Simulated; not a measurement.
# Collinear magnetic orders of TiCo

Aim: find out whether TiCo carries moments, and which collinear order costs least.

Calculated with an electronic-structure code; PBEsol; plane-wave spin-polarised DFT, collinear, PAW, self-consistent single point; PAW set soft_1.

### 1. Set-up

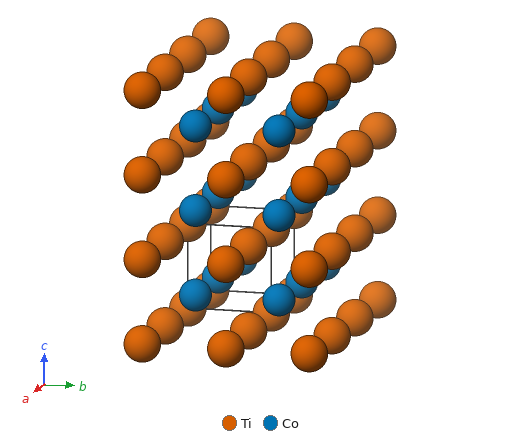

Start, viewed slightly off an axis; titanium orange, cobalt blue. 3×2×3 cells are drawn. Some periodic images of atoms are drawn too.

### 2. Run 1 (ferro +)

A self-consistent run from these starting moments shows which magnetic state they lead to.

All moments start parallel, the simplest order.

Contents of input.yaml:

```yaml
crystal:
  lattice:
    - [2.98611099, 0.0, 0.0]
    - [0.0, 2.98611099, 0.0]
    - [0.0, 0.0, 2.98611099]
  atoms:
    - { symbol: Ti, position: [0.0, 0.0, 0.0] }
    - { symbol: Co, position: [0.5, 0.5, 0.5], spin: 2.0 }
magnetization:
  spin_polarized: true
kpoints:
  mp_grid: { grid: [14, 14, 14] }
hamiltonian:
  xc: pbesol
  pseudopotentials: { kind: paw, paw: { folder: soft_1 }, xc_functional: pbe }
scf:
  occupations: { method: fermi_dirac, width: 0.1 }
  lower_state_search: "off"
checkpoint:
  write: ground.run
  compress: false
  write_wavefunctions: false
  write_every: 100000
```

Launch:

```
$ dft run input.yaml --threads 4 --pin off --max-ram 8192MiB --backend cpu --events-out ev --progress --plain --runs-dir out
```

Numbers of over 12 decimals in the logs are rounded to 6 here.

The program printed:

```text
Engine: dft, aarch64-unknown-linux-gnu
Pseudopotentials: kind: paw
Pseudopotential: Ti, paw, valence charge 12, recommended cutoff 420 eV (normal), soft_1/Ti.paw
Pseudopotential: Co, paw, valence charge 17, recommended cutoff 420 eV (normal), soft_1/Co.paw
Functional definition: PBEsol
  exchange = pbesol_x
  correlation = pbesol_c
Crystal: 2 atoms, lattice volume = 26.627 Å³
Basis set: ecut = 420 eV, 485 PW (Γ)
Bands: 20, of which v1, the nominal top of the filled ones, is band 15 counted from 1 (14 counted from 0)
Symmetry: 48 space group operations
Space group: Pm-3m (ITA 221), of the structure as read, at distance tolerance 3.0e-5 Å
Magnetic group: BNS 221.92 (UNI 1594), of the structure as read, at distance tolerance 3.0e-5 Å
k-points: 120 of 2744
Non-local potential: Ti, projectors of the file, l = 0: 3, l = 1: 2, l = 2: 3, l = 3: 1
Non-local potential: Co, projectors of the file, l = 0: 3, l = 1: 2, l = 2: 3, l = 3: 1
PAW form: soft (Blöchl's): semilocal exchange-correlation on the pseudo side does not see the compensation charge
PAW frozen core: Ti, regenerated for the run's functional, and the local potential with it (the file was generated under x = pbe(κ = 0.804, μ = 0.219515), c = pbe(β = 0.066725))
PAW frozen core: Co, regenerated for the run's functional, and the local potential with it (the file was generated under x = pbe(κ = 0.804, μ = 0.219515), c = pbe(β = 0.066725))
PAW one-centre angular grid: Ti, 590 points (default); XC on 64 Gauss nodes
PAW one-centre angular grid: Co, 590 points (default); XC on 64 Gauss nodes
Initial density: superposition of atomic densities (chi_scale 0.1, normalization cell)
Starting moments: Σ|m| = 2 μB on 1 of 2 sites
Initial wavefunctions: pseudopotential atomic-orbital guess
Functional: x = pbesol(κ = 0.804, μ = 0.123457), c = pbesol(β = 0.046)
SCF iter   1: F=—  HF=-7568.455820 eV  |F-HF|=—  |Δ(HF+E_count)|=         —  Δρ=1.62e-1 (↑6.51e-2 ↓1.62e-1)  dr2=8.91e0  dr2_m=2.04e0  M=0.687 μB ∫|m|=0.932 μB  β_m=0.30  ethr=3.10e-3  ⟨swp⟩=4.1  Hψ=18006  notcnv=0
preconditioner: auto → none  [metal: Δε(μ)=0.006 eV  Ē_g=5.766 eV  σ=0.100 eV  W_gap=0.01  n_scr=6 (ndim 8)  ℏωp=25.9 eV  f_vac=0.000  D(μ)=1.43/eV (n_scr^D=18)  sad-step TF]
SCF iter   2: F=—  HF=-7568.119747 eV  |F-HF|=—  |Δ(HF+E_count)|=   3.36e-1  Δρ=1.03e-1 (↑1.03e-1 ↓5.08e-2)  dr2=3.85e0  dr2_m=2.64e-1  M=0.935 μB ∫|m|=1.420 μB  β_m=0.30  ethr=3.10e-3  ⟨swp⟩=2.9  Hψ=10182  notcnv=0
SCF iter   3: F=—  HF=-7567.754733 eV  |F-HF|=—  |Δ(HF+E_count)|=   3.65e-1  Δρ=7.99e-2 (↑2.12e-2 ↓7.99e-2)  dr2=1.57e0  dr2_m=4.90e-1  M=0.765 μB ∫|m|=1.065 μB  β_m=0.30  ethr=3.10e-3  ⟨swp⟩=2.3  Hψ=9521  notcnv=0
SCF iter   4: F=—  HF=-7567.688316 eV  |F-HF|=—  |Δ(HF+E_count)|=   6.64e-2  Δρ=2.38e-2 (↑2.38e-2 ↓2.18e-2)  dr2=2.30e-2  dr2_m=1.15e-1  M=0.858 μB ∫|m|=1.186 μB  β_m=0.30  ethr=3.10e-3  ⟨swp⟩=2.0  Hψ=7512  notcnv=0
SCF iter   5: F=—  HF=-7567.718012 eV  |F-HF|=—  |Δ(HF+E_count)|=   2.97e-2  Δρ=3.80e-2 (↑1.36e-2 ↓3.80e-2)  dr2=2.89e-1  dr2_m=1.36e-1  M=0.785 μB ∫|m|=1.078 μB  β_m=0.30  ethr=7.92e-5  ⟨swp⟩=2.4  Hψ=8961  notcnv=0
SCF iter   6: F=—  HF=-7567.708667 eV  |F-HF|=—  |Δ(HF+E_count)|=   9.35e-3  Δρ=1.57e-2 (↑1.57e-2 ↓1.03e-2)  dr2=1.24e-2  dr2_m=4.03e-2  M=0.821 μB ∫|m|=1.126 μB  β_m=1.00  ethr=7.92e-5  ⟨swp⟩=2.0  Hψ=8647  notcnv=0
SCF iter   7: F=—  HF=-7567.711772 eV  |F-HF|=—  |Δ(HF+E_count)|=   3.11e-3  Δρ=2.73e-3 (↑2.73e-3 ↓2.69e-3)  dr2=3.98e-5  dr2_m=1.76e-3  M=0.792 μB ∫|m|=1.100 μB  β_m=0.30  ethr=4.29e-5  ⟨swp⟩=2.0  Hψ=5587  notcnv=0
SCF iter   8: F=—  HF=-7567.716133 eV  |F-HF|=—  |Δ(HF+E_count)|=   4.36e-3  Δρ=3.94e-3 (↑3.94e-3 ↓1.94e-3)  dr2=1.21e-3  dr2_m=2.07e-3  M=0.788 μB ∫|m|=1.086 μB  β_m=0.30  ethr=1.37e-7  ⟨swp⟩=2.0  Hψ=8645  notcnv=0
Mixer restart at iter 8: flushing history
spin-set hold released at iteration 8 (site moments contracting): the magnetisation degrees of freedom join the quasi-Newton model from the next iteration; the mixer history was flushed
SCF iter   9: F=—  HF=-7567.719714 eV  |F-HF|=—  |Δ(HF+E_count)|=   3.58e-3  Δρ=1.00e-2 (↑1.37e-3 ↓1.00e-2)  dr2=2.40e-2  dr2_m=6.59e-3  M=0.763 μB ∫|m|=1.046 μB  β_m=0.62  ethr=1.37e-7  ⟨swp⟩=2.8  Hψ=9263  notcnv=0  recentre
SCF iter  10: F=—  HF=-7567.720897 eV  |F-HF|=—  |Δ(HF+E_count)|=   1.18e-3  Δρ=5.59e-3 (↑5.59e-3 ↓7.11e-4)  dr2=6.24e-3  dr2_m=2.27e-3  M=0.777 μB ∫|m|=1.052 μB  β_m=0.28  ethr=1.37e-7  ⟨swp⟩=3.0  Hψ=9953  notcnv=0
SCF iter  11: F=—  HF=-7567.722142 eV  |F-HF|=—  |Δ(HF+E_count)|=   1.24e-3  Δρ=5.63e-3 (↑1.93e-3 ↓5.63e-3)  dr2=3.21e-3  dr2_m=3.46e-3  M=0.752 μB ∫|m|=1.002 μB  β_m=0.48  ethr=1.37e-7  ⟨swp⟩=2.4  Hψ=9570  notcnv=0
SCF iter  12: F=—  HF=-7567.723437 eV  |F-HF|=—  |Δ(HF+E_count)|=   1.29e-3  Δρ=3.59e-3 (↑2.23e-3 ↓3.59e-3)  dr2=3.51e-3  dr2_m=1.59e-3  M=0.736 μB ∫|m|=0.959 μB  β_m=0.48  ethr=1.37e-7  ⟨swp⟩=2.7  Hψ=9699  notcnv=0
SCF iter  13: F=—  HF=-7567.723543 eV  |F-HF|=—  |Δ(HF+E_count)|=   1.07e-4  Δρ=1.03e-3 (↑6.19e-4 ↓1.03e-3)  dr2=1.16e-4  dr2_m=1.54e-4  M=0.719 μB ∫|m|=0.911 μB  β_m=0.74  ethr=1.37e-7  ⟨swp⟩=2.9  Hψ=9569  notcnv=0
SCF iter  14: F=—  HF=-7567.723661 eV  |F-HF|=—  |Δ(HF+E_count)|=   1.18e-4  Δρ=5.52e-4 (↑2.12e-4 ↓5.52e-4)  dr2=4.24e-5  dr2_m=3.24e-5  M=0.707 μB ∫|m|=0.887 μB  β_m=0.87  ethr=1.37e-7  ⟨swp⟩=2.5  Hψ=8964  notcnv=0
SCF iter  15: F=—  HF=-7567.723700 eV  |F-HF|=—  |Δ(HF+E_count)|=   3.84e-5  Δρ=1.12e-4 (↑9.99e-5 ↓1.12e-4)  dr2=6.29e-6  dr2_m=1.16e-6  M=0.695 μB ∫|m|=0.868 μB  β_m=0.94  ethr=1.37e-7  ⟨swp⟩=2.1  Hψ=6673  notcnv=0
SCF iter  16: F=—  HF=-7567.723700 eV  |F-HF|=—  |Δ(HF+E_count)|=   5.39e-7  Δρ=6.89e-5 (↑8.97e-6 ↓6.89e-5)  dr2=1.10e-6  dr2_m=2.95e-7  M=0.694 μB ∫|m|=0.867 μB  β_m=0.97  ethr=2.17e-8  ⟨swp⟩=1.6  Hψ=5422  notcnv=0
SCF iter  17: F=—  HF=-7567.723700 eV  |F-HF|=—  |Δ(HF+E_count)|=   1.22e-7  Δρ=1.79e-5 (↑1.79e-5 ↓9.53e-6)  dr2=1.31e-7  dr2_m=1.00e-8  M=0.694 μB ∫|m|=0.868 μB  β_m=0.91  ethr=3.80e-9  ⟨swp⟩=1.5  Hψ=5614  notcnv=0
SCF iter  18: F=-7567.723700 eV  HF=-7567.723700 eV  |F-HF|=8.13e-9  |Δ(HF+E_count)|=   7.71e-9  Δρ=4.88e-6 (↑4.88e-6 ↓2.60e-6)  dr2=8.43e-9  dr2_m=1.19e-9  M=0.694 μB ∫|m|=0.869 μB  ethr=3.45e-10  ⟨swp⟩=2.0  Hψ=9147  notcnv=0
SCF 1 converged in 18 iterations: F = -7567.723700 eV  dr2 = 8.43e-9
  greatest PAW one-centre occupation: 1.001 electrons in one spin orbital (limit 2), on the Co atom at site 1 (counted from 0), in its partial waves of l = 1
SCF converged after 18 iterations
Magnetization: 0.6937 μB (14.8469 up, 14.1531 down)
Absolute magnetization: 0.8704 μB (∫|ρ↑−ρ↓|, with the PAW one-centre terms)
Spin contamination: 0.0582 ħ² per cell (⟨S²⟩ above its minimum at these occupations)
Per-site moments (μB) at R_I (Å): [(-0.031024, 1.066745), (0.776967, 1.066745)]
Free energy (F): -7567.723700 eV
Harris-Foulkes:  -7567.723700 eV  (|F-HF|=8.13e-9)
Internal energy: -7567.651331 eV  (E = F + TS)
E sigma→0 (E₀):  -7567.687516 eV
Entropy (-TS):   -0.072370 eV (-36.185 meV/atom)
Fermi energy:    16.417076 eV
--- Per-component energies (eV) ---
  E_band       = -407.403776
  E_kinetic    = 573.883648
  E_local      = -3761.577521  (includes V_loc(G=0)·N_el)
  E_nonlocal   = 496.653811
  E_hartree    = 1637.100549
  E_xc         = -207.724276
  E_vxc        = -264.471276  (∫ρ·V_xc dr)
  E_paw        = -2555.265802  (= ΣΔE_a)
  E_vpaw       = -726.088140  (= ΣTr[D̂ρ^β])
  E_aug_tail   = -0.000103  (compensation charges beyond the density's cutoff)
  E_ewald      = -3751.049440
  E_core_change = 0.327804  (= ΣΔE_core)
  E_smearing   = -0.072370  (= −TS)
  E_closure    = 0.000000  (closes the sum)
  Σ components = -7567.723700   (vs F -7567.723700, Δ=0.00e0)
```

The job ended after 4 s (4 threads of Arm Neoverse V1, shared host; peak memory 0.41 GiB; 12 s of CPU time).

Site moment by atom:

```tsv
atom	site moment (μB)
Ti1	-0.031
Co2	0.777
```

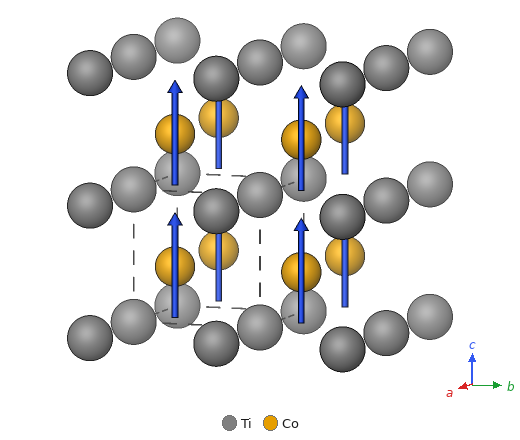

Site moment as arrows, the longest 0.777 μB. Up and down stand for the sign. Arrows give size and sign along the axis of quantisation, drawn up and down the page. 2×2×2 cells are drawn. Some periodic images of atoms are drawn too.

The run ends ferromagnetic, with moments up to 0.777 μB.

### 3. Start 2: antiferro q=(1/2,1/2,1/2) +−

Wavevectors q are in fractions of the reciprocal vectors of the first cell as typed.

Now an order with opposed moments, at the same cutoff and smearing.

This order needs a doubled cell of 4 atoms.

input.yaml, the sections that differ from step 2:

```yaml
crystal:
  lattice:
    - [5.97222198, 0.0, 0.0]
    - [2.98611099, 2.98611099, 0.0]
    - [2.98611099, 0.0, 2.98611099]
  atoms:
    - { symbol: Ti, position: [0.0, 0.0, 0.0] }
    - { symbol: Ti, position: [0.5, 0.0, 0.0] }
    - { symbol: Co, position: [0.75, 0.5, 0.5], spin: 2.0 }
    - { symbol: Co, position: [0.25, 0.5, 0.5], spin: -2.0 }
kpoints:
  mp_grid: { grid: [7, 14, 14] }
# magnetization, hamiltonian, scf, checkpoint: as in step 2
```

The program printed:

```text
[...]
Crystal: 4 atoms, lattice volume = 53.253 Å³
Basis set: ecut = 420 eV, 1037 PW (Γ)
Bands: 38, of which v1, the nominal top of the filled ones, is band 29 counted from 1 (28 counted from 0)
Symmetry: 48 space group operations
[...]
k-points: 60 of 1372
[...]
Starting moments: Σ|m| = 4 μB on 2 of 4 sites
Starting magnetic order: antiferromagnet; a translation exchanges its spin sublattices: spin-degenerate at every k-point
[...]
SCF iter   1: F=—  HF=-15136.932200 eV  |F-HF|=—  |Δ(HF+E_count)|=         —  Δρ=1.26e-1 (↑1.26e-1 ↓1.26e-1)  dr2=1.87e1  dr2_m=4.18e0  M=0.000 μB ∫|m|=1.636 μB  β_m=0.30  ethr=3.10e-3  ⟨swp⟩=4.2  Hψ=7126  notcnv=0
[...]
spin=Collinear: Kerker preconditioning applied to the charge; magnetization (m = ρ↑ − ρ↓) channel mixes plain (no charge-response kernel on spin).
SCF iter   2: F=—  HF=-15136.237253 eV  |F-HF|=—  |Δ(HF+E_count)|=   6.95e-1  Δρ=8.63e-2 (↑8.63e-2 ↓8.63e-2)  dr2=8.90e0  dr2_m=5.62e-1  M=0.000 μB ∫|m|=2.367 μB  β_m=0.30  ethr=3.10e-3  ⟨swp⟩=3.6  Hψ=4911  notcnv=0  defer=13
[...]
SCF iter  20: F=-15135.419547 eV  HF=-15135.419547 eV  |F-HF|=6.55e-11  |Δ(HF+E_count)|=   1.19e-7  Δρ=4.88e-7 (↑4.88e-7 ↓4.88e-7)  dr2=1.89e-10  dr2_m=8.35e-11  M=0.000 μB ∫|m|=0.811 μB  ethr=8.62e-11  ⟨swp⟩=1.2  Hψ=6865  notcnv=0
SCF 1 converged in 20 iterations: F = -15135.419547 eV  dr2 = 1.89e-10
[...]
SCF converged after 20 iterations
Magnetization: 0.0000 μB (29.0000 up, 29.0000 down)
Absolute magnetization: 0.8155 μB (∫|ρ↑−ρ↓|, with the PAW one-centre terms)
[...]
Per-site moments (μB) at R_I (Å): [(-5.687514666672034e-17, 1.066745), (5.687514666672032e-17, 1.066745), (0.381293, 1.066745), (-0.381293, 1.066745)]
Free energy (F): -15135.419547 eV
[...]
Internal energy: -15135.251534 eV  (E = F + TS)
E sigma→0 (E₀):  -15135.335541 eV
Entropy (-TS):   -0.168013 eV (-42.003 meV/atom)
Fermi energy:    16.387346 eV
[...]
```

Wall time 4 s (4 threads); peak memory 0.51 GiB; 15 s of CPU time.

Site moment by atom:

```tsv
atom	site moment (μB)
Ti1	0.000
Ti2	0.000
Co3	0.381
Co4	-0.381
```

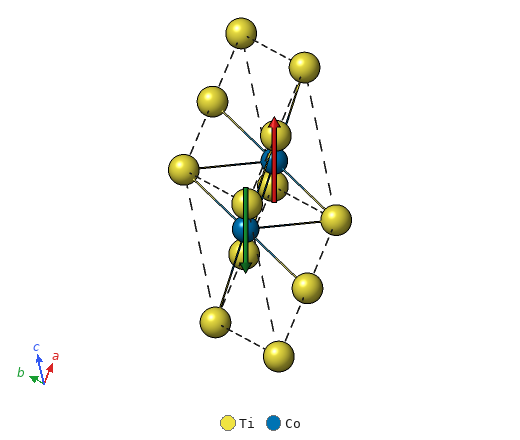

Site moment as arrows, the longest 0.381 μB. Up and down stand for the sign. Arrows give size and sign along the axis of quantisation, drawn up and down the page. The two directions have two colours. Bonds to atoms that aren't drawn are left out. Some periodic images of atoms are drawn too.

The run ends antiferromagnetic, with moments up to 0.381 μB, 6.96 meV an atom above the first run in free energy.

### 4. Order 3, typed as antiferro q=(0,0,1/2) +−

The density is converged from the given moments; the state reached depends on that start.

This order needs a doubled cell of 4 atoms.

This run holds the same structure in another cell (a 5.972 → 2.986 Å, b 4.223 → 2.986 Å, c 4.223 → 5.972 Å, α 60.0 → 90.0°, β 45.0 → 90.0°, γ 45.0 → 90.0°).

input.yaml, the sections that differ from step 3:

```yaml
crystal:
  lattice:
    - [2.98611099, 0.0, 0.0]
    - [0.0, 2.98611099, 0.0]
    - [0.0, 0.0, 5.97222198]
  atoms:
    - { symbol: Ti, position: [0.0, 0.0, 0.0] }
    - { symbol: Ti, position: [0.0, 0.0, 0.5] }
    - { symbol: Co, position: [0.5, 0.5, 0.25], spin: 2.0 }
    - { symbol: Co, position: [0.5, 0.5, 0.75], spin: -2.0 }
kpoints:
  mp_grid: { grid: [14, 14, 7] }
# magnetization, hamiltonian, scf, checkpoint: as in step 3
```

The program printed:

```text
[...]
Crystal: 4 atoms, lattice volume = 53.253 Å³
Basis set: ecut = 420 eV, 983 PW (Γ)
Bands: 38, of which v1, the nominal top of the filled ones, is band 29 counted from 1 (28 counted from 0)
Symmetry: 16 space group operations
[...]
k-points: 144 of 1372
[...]
Starting moments: Σ|m| = 4 μB on 2 of 4 sites
[...]
Absolute magnetization: 1.0434 μB (∫|ρ↑−ρ↓|, with the PAW one-centre terms)
[...]
Per-site moments (μB) at R_I (Å): [(-6.4530735260749435e-18, 1.066745), (3.968752461008222e-18, 1.066745), (0.487347, 1.066745), (-0.487347, 1.066745)]
Free energy (F): -15135.421246 eV
[...]
Internal energy: -15135.252234 eV  (E = F + TS)
E sigma→0 (E₀):  -15135.336740 eV
Entropy (-TS):   -0.169012 eV (-42.253 meV/atom)
Fermi energy:    16.401704 eV
[...]
[key lines of the parts left out:]
SCF converged after 19 iterations
Magnetization: 0.0000 μB (29.0000 up, 29.0000 down)
```

It took 7.5 s on 4 threads; peak memory 0.64 GiB; 29 s of CPU time.

Site moment by atom:

```tsv
atom	site moment (μB)
Ti1	0.000
Ti2	0.000
Co3	0.487
Co4	-0.487
```

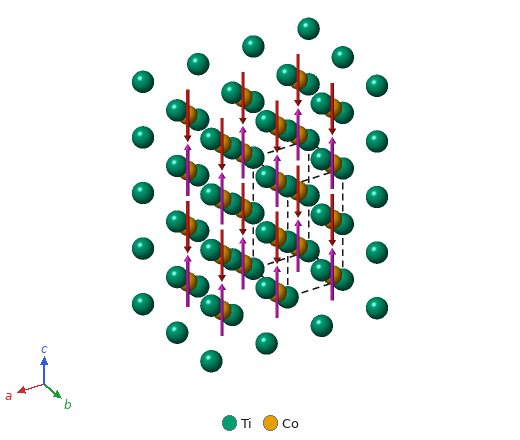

Site moment as arrows, the longest 0.487 μB. Up and down stand for the sign. Arrows give size and sign along the axis of quantisation, drawn up and down the page. The two directions have two colours. 3×2×2 cells are drawn. Some periodic images of atoms are drawn too.

The run ends antiferromagnetic, with moments up to 0.487 μB, 6.54 meV an atom above the first run in free energy.

### 5. Start 4: antiferro q=(0,1/2,1/2) +−

This order needs a doubled cell of 4 atoms.

This run holds the same structure in another cell (b 2.986 → 5.972 Å, c 5.972 → 4.223 Å, α 90.0 → 45.0°).

input.yaml, the sections that differ from step 4:

```yaml
crystal:
  lattice:
    - [2.98611099, 0.0, 0.0]
    - [0.0, 5.97222198, 0.0]
    - [0.0, 2.98611099, 2.98611099]
  atoms:
    - { symbol: Ti, position: [0.0, 0.0, 0.0] }
    - { symbol: Ti, position: [0.0, 0.5, 0.0] }
    - { symbol: Co, position: [0.5, 0.0, 0.5], spin: 2.0 }
    - { symbol: Co, position: [0.5, 0.5, 0.5], spin: -2.0 }
kpoints:
  mp_grid: { grid: [14, 7, 14] }
# magnetization, hamiltonian, scf, checkpoint: as in step 4
```

The program printed:

```text
[...]
Crystal: 4 atoms, lattice volume = 53.253 Å³
Basis set: ecut = 420 eV, 1021 PW (Γ)
Bands: 38, of which v1, the nominal top of the filled ones, is band 29 counted from 1 (28 counted from 0)
Symmetry: 16 space group operations
[...]
k-points: 160 of 1372
[...]
Starting moments: Σ|m| = 4 μB on 2 of 4 sites
[...]
Absolute magnetization: 0.9069 μB (∫|ρ↑−ρ↓|, with the PAW one-centre terms)
[...]
Per-site moments (μB) at R_I (Å): [(1.0218927788651536e-16, 1.066745), (-1.0218927788651536e-16, 1.066745), (0.410930, 1.066745), (-0.410930, 1.066745)]
Free energy (F): -15135.419475 eV
[...]
Internal energy: -15135.249008 eV  (E = F + TS)
E sigma→0 (E₀):  -15135.334241 eV
Entropy (-TS):   -0.170467 eV (-42.617 meV/atom)
Fermi energy:    16.394150 eV
[...]
[key lines of the parts left out:]
SCF converged after 22 iterations
Magnetization: 0.0000 μB (29.0000 up, 29.0000 down)
```

Elapsed: 9.9 s, on 4 threads; peak memory 0.68 GiB; 38 s of CPU time.

The run ends antiferromagnetic, with moments up to 0.411 μB, 6.98 meV an atom above the first run in free energy.

### 6. Ranking

Lowest of the starts tried; no proof of the ground state. Ranking, by row:

```tsv
typed order	final state	order kept	energy over the lowest (meV an atom)	energy (meV a magnetic atom)	largest moment (μB)	net moment (μB a cell)	atoms
ferro +	ferromagnetic	yes	0	0	0.777	0.694	2
antiferro q=(0,0,1/2) +-	antiferromagnetic	yes	6.539	13.08	0.487	0	4
antiferro q=(1/2,1/2,1/2) +-	antiferromagnetic	yes	6.963	13.93	0.381	0	4
antiferro q=(0,1/2,1/2) +-	antiferromagnetic	yes	6.982	13.96	0.411	0	4
```

### 7. Do the couplings give these energies?

Couplings from a run on the lowest state (constrained moments), the nearest shells, then any above a tenth of the largest J:

```tsv
pair	distance (Å)	mean J (meV)	range within the shell (meV)
Co–Co	2.99	2.33	0
Co–Co	4.22	0.353	0
Co–Co	5.17	0.163	0
Co–Co	5.97	0.239	0
Co–Co	6.68	0.0619	0
Co–Co	7.31	-0.0135	0
Co–Co	8.45	0.0830	0
Co–Co	8.96	-0.123	0.61
```

With E = −Σ J e·e over ordered pairs, summed pair by pair out to 11.17 Å, the orders cost (meV a magnetic atom):

```tsv
typed order	self-consistent	from the couplings
ferro +	0.0	0.0
antiferro q=(0,0,1/2) +-	13.1	17.4
antiferro q=(1/2,1/2,1/2) +-	13.9	26.1
antiferro q=(0,1/2,1/2) +-	14.0	22.0
```

### 8. Outcome

* lowest state found: ferromagnetic (typed ferro +)
* largest site moment in that state: 0.777 μB
* net moment a cell in that state: 0.69 μB
* next state: antiferromagnetic, 13.1 meV a magnetic atom higher

**Reading.** Of the runs that finished, the ferromagnetic state from the start «ferro +» lies lowest, with moments up to 0.777 μB, 13 meV a magnetic atom below the next, an antiferromagnetic state. The couplings rank the orders otherwise than the self-consistent runs; why was not tested. These are free energies at a smearing of 0.1 eV; extrapolated to zero width the step to the next state is 19.1 meV a magnetic atom.

What this leaves open: Only free energies at a smearing of 0.1 eV are compared; with states at the Fermi level the differences shift at zero width. Only 4 distinct collinear end states were compared; further patterns, canted and longer-period orders are not in the ranking. The cell is a computed entry of a database, at its computed volume; whether it is the phase that this substance takes at low temperature was not checked, so the results belong to this structure alone. The program's own search for lower states was off in the run that this rests on.

[Logs and program files are shortened in this print: banners, set-up blocks, solver, clock and traceback lines can be left out without a mark of their own.]

[Logs are printed without paths, hosts, clocks, repeated set-up lines and the standing remarks that a program may print on its own settings, such as how far it seeks lower states.]

[Hosts, paths, dates, database ids (printed as entryN), source tags and the programs' standing remarks are cut or masked in the printed files.]

[Where a cell is said to come from a database of computed structures, the database is the Materials Project.]
